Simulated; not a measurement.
# Re in [Xe] 4f14 5d5 6s2: an all-electron calculation

Wanted: eigenvalues, radial structure and energy terms of neutral rhenium.

The numbers are computed with a radial shooting solver on a logarithmic mesh, Libxc functionals (scalar-relativistic Kohn-Sham, PBEsol, spin-polarised, spherical densities, finite nucleus; open shells are filled with parallel spins first), except any that are marked as measured or tabulated.

**What was measured.**

From NIST: ionisation energy of Re 7.83352 eV.

The results are compared with them further down.

### Step 1. What is computed

```
element            : rhenium (Z = 75)
charge             : 0
electrons          : 75
configuration      : [Xe] 4f14 5d5 6s2
nuclear rms radius : 5.3698 fm
```

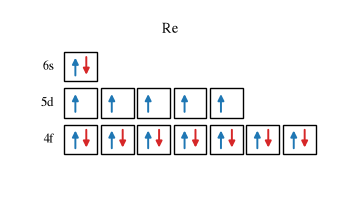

Occupation of the outer shells (arrows by Hund's rule).

In the logs a row gives level, spin channel, occupation and eigenvalue; Etot, Ekin, Encl (electron-nucleus), Eh (Hartree) and Exc are energies, all in hartree; err is the last residual, it the number of iterations.

### Step 2. The calculation

The run's settings:

```text
Z 75
configuration [Xe] 4f14 5d5 6s2 6p0 7s0
relativity scalar-relativistic
functional pbe_sol,pbe_sol
spin polarised
nucleus finite rms 5.3698 fm
c 137.035999084
```

Launch:

```sh
$ python run_ks.py task.json out
```

This one command runs every case of the session in turn.

Output:

```text
1s      1   1.0000       -2631.60949894
2s      1   1.0000        -456.30373780
2p      1   3.0000        -398.36663635
3s      1   1.0000        -105.62255100
3p      1   3.0000         -88.53119339
3d      1   5.0000         -69.11568211
4s      1   1.0000         -22.01810032
4p      1   3.0000         -16.40903512
4d      1   5.0000          -9.36448486
4f      1   7.0000          -1.54733460
5s      1   1.0000          -3.15123578
5p      1   3.0000          -1.75755562
5d      1   5.0000          -0.23638053
6s      1   1.0000          -0.24300801
6p      1   0.0000          -0.05691841
7s      1   0.0000          -0.00146437
1s      2   1.0000       -2631.60960606
2s      2   1.0000        -456.29530318
2p      2   3.0000        -398.35981686
3s      2   1.0000        -105.61959692
3p      2   3.0000         -88.52790541
3d      2   5.0000         -69.10987788
4s      2   1.0000         -22.01033262
4p      2   3.0000         -16.40163112
4d      2   5.0000          -9.35561224
4f      2   7.0000          -1.53024124
5s      2   1.0000          -3.07820384
5p      2   3.0000          -1.66193824
5d      2   0.0000          -0.12703409
6s      2   1.0000          -0.17773861
6p      2   0.0000          -0.03283430
7s      2   0.0000          -0.00137292
Etot -16684.726987930044
Ekin 18429.11616114631
Encl -41300.955114035314
Eh 6512.771906305281
Exc -325.65994134632103
err 1.0350395564055893e-08
it 15
```

It took 0.29 s on 1 thread of Arm Neoverse V2, shared host; peak memory 0.23 GiB.

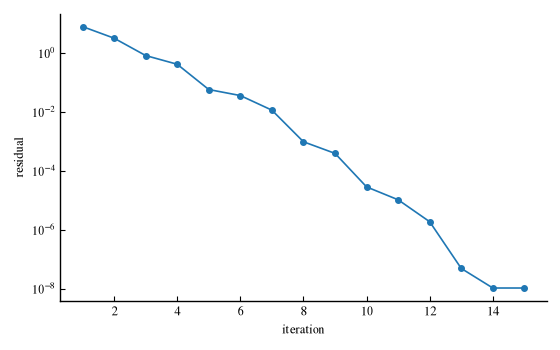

Residual of the self-consistent cycle.

### Step 3. Shells

Radial moments (bohr):

```csv
level,occupation,energy (eV),<r>,outermost maximum (interpolated),90 % within,nodes
1s down,1,-71610,0.01804,0.0112,0.0329,0
1s up,1,-71610,0.01804,0.0112,0.0329,0
2s up,1,-12416.7,0.07625,0.0645,0.118,1
2s down,1,-12416.4,0.07624,0.0645,0.118,1
2p up,3,-10840.1,0.06835,0.0530,0.111,0
2p down,3,-10839.9,0.06835,0.0530,0.111,0
3s up,1,-2874.1,0.1975,0.182,0.290,2
3s down,1,-2874.1,0.1975,0.182,0.290,2
3p up,3,-2409.1,0.1979,0.180,0.296,1
3p down,3,-2409.0,0.1979,0.180,0.296,1
3d up,5,-1880.7,0.1793,0.147,0.278,0
3d down,5,-1880.6,0.1793,0.147,0.278,0
4s up,1,-599.14,0.4407,0.413,0.633,3
4s down,1,-598.93,0.4407,0.413,0.633,3
4p up,3,-446.51,0.4687,0.433,0.681,2
4p down,3,-446.31,0.4687,0.433,0.681,2
4d up,5,-254.82,0.5002,0.443,0.749,1
4d down,5,-254.58,0.5000,0.443,0.749,1
5s up,1,-85.749,1.039,0.939,1.49,4
5s down,1,-83.762,1.031,0.935,1.48,4
5p up,3,-47.826,1.213,1.06,1.77,3
5p down,3,-45.224,1.202,1.06,1.75,3
4f up,7,-42.105,0.5827,0.417,0.960,0
4f down,7,-41.640,0.5784,0.416,0.950,0
6s up,1,-6.613,2.978,2.51,4.41,5
5d up,5,-6.432,1.897,1.43,3.01,2
6s down,1,-4.837,3.254,2.67,4.90,5
5d down,0,-3.457,2.041,1.42,3.37,2
6p up,0,-1.549,4.456,3.47,6.91,4
6p down,0,-0.893,5.322,3.95,8.46,4
```

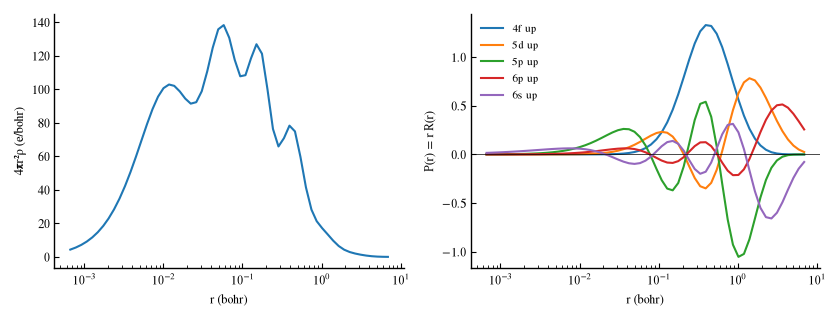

Left: shells in the radial density. Right: radial functions of the outer levels.

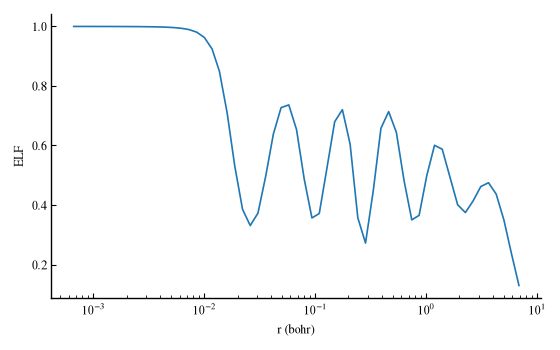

Electron localisation function against radius.

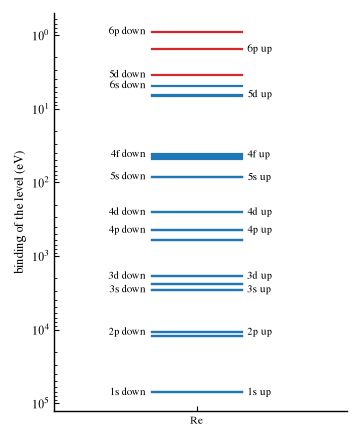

Level scheme on a logarithmic scale; filled levels blue, empty ones red.

Radial Coulomb (F) and exchange (G) integrals, eV:

```csv
integral,shells,value
F0,"5d, 5d",13.087
F2,"5d, 5d",6.602
F4,"5d, 5d",4.296
F0,"5d, 6s",9.626
G2,"5d, 6s",2.735
F0,"5d, 4f",17.290
F2,"5d, 4f",3.739
F4,"5d, 4f",1.715
G1,"5d, 4f",1.362
G3,"5d, 4f",1.197
```

X-ray form factor f at sin θ/λ (1/Å): 0.05: 73.81, 0.15: 67.12, 0.25: 59.67, 0.4: 49.85, 0.6: 39.60, 1: 26.13, 1.5: 17.71.

### Step 4. Summary of results

| quantity | value |
| --- | --- |
| total energy | -16684.7270 hartree |
| exchange-correlation share of it | 1.95 % |
| −T/E | 1.1046 |
| highest occupied level | 6s down, -4.837 eV |
| most extended occupied level | 6s down, <r> = 3.25 bohr |
| radius at density 0.001 e/bohr³ | 4.68 bohr |
| maxima of the radial density | 4 |
| ionisation energy, NIST | 7.834 (exp.) eV |

What this shows: 6 principal shells are occupied and 4 maxima appear in the radial density; where shells overlap, one shows as a shoulder or not at all. −T/E is 1.105: with relativity the kinetic term as defined here no longer equals −E. Minus the highest eigenvalue, 4.837 eV, is 62 % of the tabulated ionisation energy (7.834 eV); the potential of a semilocal functional falls off too fast, so its top eigenvalue is too shallow. Open shells are spherical and high-spin; term and fine-structure splittings are not resolved. Spin-orbit splitting is averaged out at the scalar-relativistic level.
